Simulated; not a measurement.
# ZrH4 (singlet): one geometry, many settings

What do other methods and options give for ZrH4 (singlet) at this geometry, and how long do they take?

Method: the settings change from run to run; program: unnamed code, Gaussian basis.

20 further runs of the same task are left out: 11 for a known fault of the program, 3 that didn't finish, 6 set aside as unsound or not needed. Runs told in other sessions of the task aren't counted.

## 1. The geometry

The geometry is a PBE0/def2-TZVP stationary point (not a proven minimum). No spin-orbit coupling is included. Elements past krypton take def2 core potentials.

5 atoms, charge 0, spin multiplicity 1.

Atoms are counted from 1 here; the program's logs count them from 0.

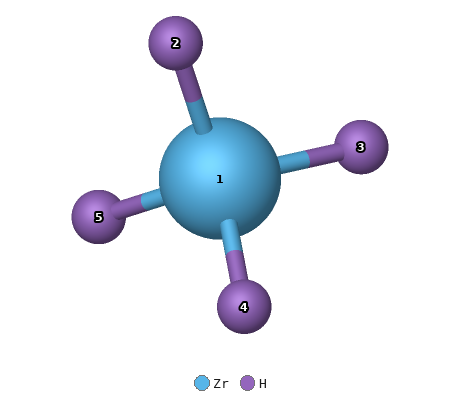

The structure; zirconium blue, hydrogen purple; atoms are numbered from 1 in the order of the file.

## 2. CCSD on RHF/def2-SVP

Contents of in.yaml:

```yaml
crystal:
  periodic: [false, false, false]
  atoms:
    - {symbol: Zr, position_ang: [0.000000, 0.000000, 0.000000]}
    - {symbol: H, position_ang: [1.062984, 1.066304, 1.064342]}
    - {symbol: H, position_ang: [-1.066778, -1.062111, 1.064739]}
    - {symbol: H, position_ang: [-1.062307, 1.062780, -1.068534]}
    - {symbol: H, position_ang: [1.066101, -1.066973, -1.060547]}
basis:
  gaussian: {orbitals: def2-SVP}
magnetization: {spin_polarized: false}
correlation: {method: ccsd, electrons: all}
```

Command:

```bash
> dft run in.yaml --threads 1 --pin off --events-out ev --progress --plain --max-ram 2393MiB
```

What it wrote:

```text
Functional definition: HF
  name "HF"
  cite "Fock, Z. Phys. 61, 126 (1930) doi:10.1007/BF01340294"
  parent pbe
  exchange = exact_x
  correlation = 0
542 factors; integrals over basis functions are off by at most 7.8e-4 eV
mean field evaluation 1: about -1325.5198 eV, gradient 1.7e1 eV
mean field evaluation 2: about -1325.5219 eV, gradient 1.7e1 eV
mean field evaluation 4: about -1326.8902 eV, gradient 1.3e0 eV
mean field evaluation 8: about -1326.9011 eV, gradient 3.7e-4 eV
mean field evaluation 16: about -1326.9011 eV, gradient 2.2e-6 eV
mean field -1326.90110199 eV, -48.7627160922 hartree, gradient 2.2e-6 eV, S^2 0.000000; 0 other end points of the search recorded, 0 dependent functions left out
reference -1326.90110199 eV, -48.7627160922 hartree; 8, 8 occupied and 43, 43 virtual orbitals, 542 factors
second order -6.64408755 eV of doubles, -0.00000000 eV of singles
cycle   1  -7.17508853 eV  change   -5.3e-1 eV  update   8.0e-2
cycle   2  -7.44662634 eV  change   -2.7e-1 eV  update   2.7e-2
cycle   3  -7.49888567 eV  change   -5.2e-2 eV  update   1.5e-2
cycle   4  -7.49206360 eV  change    6.8e-3 eV  update   5.3e-3
cycle   5  -7.49145501 eV  change    6.1e-4 eV  update   1.3e-3
cycle   6  -7.49160069 eV  change   -1.5e-4 eV  update   3.9e-4
cycle   7  -7.49165104 eV  change   -5.0e-5 eV  update   9.8e-5
cycle   8  -7.49167743 eV  change   -2.6e-5 eV  update   2.7e-5
cycle   9  -7.49167437 eV  change    3.1e-6 eV  update   8.6e-6
Total energy: -1334.39277636 eV, -49.0380300473 hartree
```

Wall time 0.66 s (1 thread of Arm Neoverse V1, shared host).

From the report: correlation -7.4917 eV; T1 0.018; largest double amplitude 0.03.

## 3. BCCD(T) on RHF/def2-SVP

Edit in.yaml of step 2 so:

```diff
@@ -11,2 +11,3 @@
 magnetization: {spin_polarized: false}
-correlation: {method: ccsd, electrons: all}
+correlation: {method: bccd_t, electrons: outside_noble_gas}
+output: {forces: true}
```

The command is unchanged.

What it wrote:

```text
Functional definition: HF
  name "HF"
  cite "Fock, Z. Phys. 61, 126 (1930) doi:10.1007/BF01340294"
  parent pbe
  exchange = exact_x
  correlation = 0
542 factors; integrals over basis functions are off by at most 7.8e-4 eV
mean field evaluation 1: about -1325.5198 eV, gradient 1.7e1 eV
mean field evaluation 2: about -1325.5219 eV, gradient 1.7e1 eV
mean field evaluation 4: about -1326.8902 eV, gradient 1.3e0 eV
mean field evaluation 8: about -1326.9011 eV, gradient 3.7e-4 eV
mean field evaluation 16: about -1326.9011 eV, gradient 2.2e-6 eV
mean field -1326.90110199 eV, -48.7627160922 hartree, gradient 2.2e-6 eV, S^2 0.000000; 0 other end points of the search recorded, 0 dependent functions left out
4 core orbitals not correlated: weight in the atoms' cores, before any rotation towards them, 0.999 or more for the frozen orbitals, at most 0.001 for the correlated occupied ones
reference -1326.90110199 eV, -48.7627160922 hartree; 4, 4 occupied and 43, 43 virtual orbitals, 542 factors
second order -2.95923118 eV of doubles, -0.00000000 eV of singles
cycle   1  -3.51661387 eV  change   -5.6e-1 eV  update   6.9e-2
cycle   2  -3.73700193 eV  change   -2.2e-1 eV  update   2.5e-2
cycle   3  -3.76613331 eV  change   -2.9e-2 eV  update   1.0e-2
cycle   4  -3.75769990 eV  change    8.4e-3 eV  update   3.5e-3
cycle   5  -3.75742826 eV  change    2.7e-4 eV  update   8.5e-4
cycle   6  -3.75719197 eV  change    2.4e-4 eV  update   1.7e-4
cycle   7  -3.75722964 eV  change   -3.8e-5 eV  update   4.9e-5
cycle   8  -3.75726391 eV  change   -3.4e-5 eV  update   1.5e-5
cycle   9  -3.75724993 eV  change    1.4e-5 eV  update   4.5e-6
cycle  10  -3.75725014 eV  change   -2.1e-7 eV  update   1.3e-6
perturbative correction -0.08165595 eV, -0.0030008009 hartree
the calculation of the forces begins
Total energy: -1330.74000808 eV, -48.9037932891 hartree
Atom 0 at     0.000000     0.000000     0.000000 Å, force    -0.000000    -0.000000     0.000004 eV/Å
Atom 1 at     1.062984     1.066304     1.064342 Å, force     0.104625     0.104952     0.104758 eV/Å
Atom 2 at    -1.066778    -1.062111     1.064739 Å, force    -0.104998    -0.104539     0.104797 eV/Å
Atom 3 at    -1.062307     1.062780    -1.068534 Å, force    -0.104560     0.104607    -0.105173 eV/Å
Atom 4 at     1.066101    -1.066973    -1.060547 Å, force     0.104933    -0.105019    -0.104387 eV/Å
Dipole moment:     0.000000     0.000000    -0.000000 e Å
```

Run time: 1.9 s. Hardware: 1 thread of Arm Neoverse V1, shared host.

From the report: correlation -3.8389 eV; largest double amplitude 0.03.

## 4. BCCD on RHF/def2-SVP

Edit in.yaml of step 3 so:

```diff
@@ -11,3 +11,3 @@
 magnetization: {spin_polarized: false}
-correlation: {method: bccd_t, electrons: outside_noble_gas}
+correlation: {method: bccd, electrons: valence}
 output: {forces: true}
```

Same command.

What it wrote:

```text
Functional definition: HF
  name "HF"
  cite "Fock, Z. Phys. 61, 126 (1930) doi:10.1007/BF01340294"
  parent pbe
  exchange = exact_x
  correlation = 0
542 factors; integrals over basis functions are off by at most 7.8e-4 eV
mean field evaluation 1: about -1325.5198 eV, gradient 1.7e1 eV
mean field evaluation 2: about -1325.5219 eV, gradient 1.7e1 eV
mean field evaluation 4: about -1326.8902 eV, gradient 1.3e0 eV
mean field evaluation 8: about -1326.9011 eV, gradient 3.7e-4 eV
mean field evaluation 16: about -1326.9011 eV, gradient 2.2e-6 eV
mean field -1326.90110199 eV, -48.7627160922 hartree, gradient 2.2e-6 eV, S^2 0.000000; 0 other end points of the search recorded, 0 dependent functions left out
reference -1326.90110199 eV, -48.7627160922 hartree; 8, 8 occupied and 43, 43 virtual orbitals, 542 factors
second order -6.64408755 eV of doubles, -0.00000000 eV of singles
cycle   1  -7.19564866 eV  change   -5.5e-1 eV  update   8.0e-2
cycle   2  -7.44340683 eV  change   -2.5e-1 eV  update   2.7e-2
cycle   3  -7.49247396 eV  change   -4.9e-2 eV  update   1.6e-2
cycle   4  -7.47927867 eV  change    1.3e-2 eV  update   5.1e-3
cycle   5  -7.47753941 eV  change    1.7e-3 eV  update   1.5e-3
cycle   6  -7.47743649 eV  change    1.0e-4 eV  update   4.1e-4
cycle   7  -7.47747983 eV  change   -4.3e-5 eV  update   9.0e-5
cycle   8  -7.47751599 eV  change   -3.6e-5 eV  update   2.4e-5
cycle   9  -7.47751723 eV  change   -1.2e-6 eV  update   8.0e-6
cycle  10  -7.47751323 eV  change    4.0e-6 eV  update   1.9e-6
the calculation of the forces begins
Total energy: -1334.37861522 eV, -49.0375096350 hartree
Atom 0 at     0.000000     0.000000     0.000000 Å, force    -0.000000     0.000000     0.000003 eV/Å
Atom 1 at     1.062984     1.066304     1.064342 Å, force    -0.056777    -0.056955    -0.056850 eV/Å
Atom 2 at    -1.066778    -1.062111     1.064739 Å, force     0.056980     0.056731    -0.056871 eV/Å
Atom 3 at    -1.062307     1.062780    -1.068534 Å, force     0.056739    -0.056765     0.057072 eV/Å
Atom 4 at     1.066101    -1.066973    -1.060547 Å, force    -0.056942     0.056988     0.056645 eV/Å
Dipole moment:     0.000000    -0.000000    -0.000000 e Å
```

Run time: 2.5 s. Hardware: 1 thread of Arm Neoverse V1, shared host.

From the report: correlation -7.4775 eV; largest double amplitude 0.03.

## 5. The runs in one table

Where basis and cores are those of an earlier RCCSDT(Q)/def2-SVP run (-1330.7583 eV), and the records show the same count of frozen orbitals and kind of state, the miss against it is given; a blank cell means that this couldn't be shown.

```
                  level         correlated  functions  energy (eV)  from RCCSDT(Q) (meV)    time
   CCSD on RHF/def2-SVP                all         51   -1334.3928                        0.66 s
BCCD(T) on RHF/def2-SVP  outside noble gas         51   -1330.7400                  18.3   1.9 s
   BCCD on RHF/def2-SVP            valence         51   -1334.3786                         2.5 s
```

## 6. Summary of results

| quantity | value |
| --- | --- |
| runs | 3 |
| quickest | CCSD on RHF/def2-SVP, 0.66 s |
| slowest | BCCD on RHF/def2-SVP, 2.5 s |

**Reading.** Total energies in different bases, with other cores or another treatment of relativity can't be set against each other. BCCD on RHF/def2-SVP took 4 times as long as CCSD on RHF/def2-SVP; the jobs differ in more than the method.
